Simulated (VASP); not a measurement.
# CuI: electron bands

Marshite (CuI) in the cubic space group F4̄3m, a = 6.063 Å. The plot shows bands taken from an LDA calculation by VASP (a plane-wave cutoff of 350 eV and 6 × 6 × 6 k-points). Dots are the computed points. Zero is the top of the valence band.

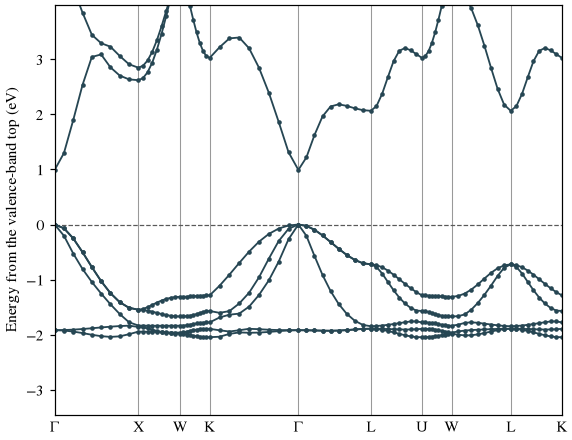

**Where on the path does the valence band peak?** At Γ.

**Where is the bottom of the conduction band?** At Γ.

**Is the gap on this path direct, and how large is it?** Direct, 0.99 eV.

Gaps from LDA tend to fall short of measured ones, often by a third or more. No spin–orbit coupling is included, which for I changes the bands noticeably.

Cost of the run (VASP, SCF and bands, LDA, CuI, 2 atoms, k-mesh 6×6×6, cutoff 350 eV): 7.6 s of wall time on 4 MPI ranks of Intel Xeon 6975P-C (Granite Rapids), shared host.
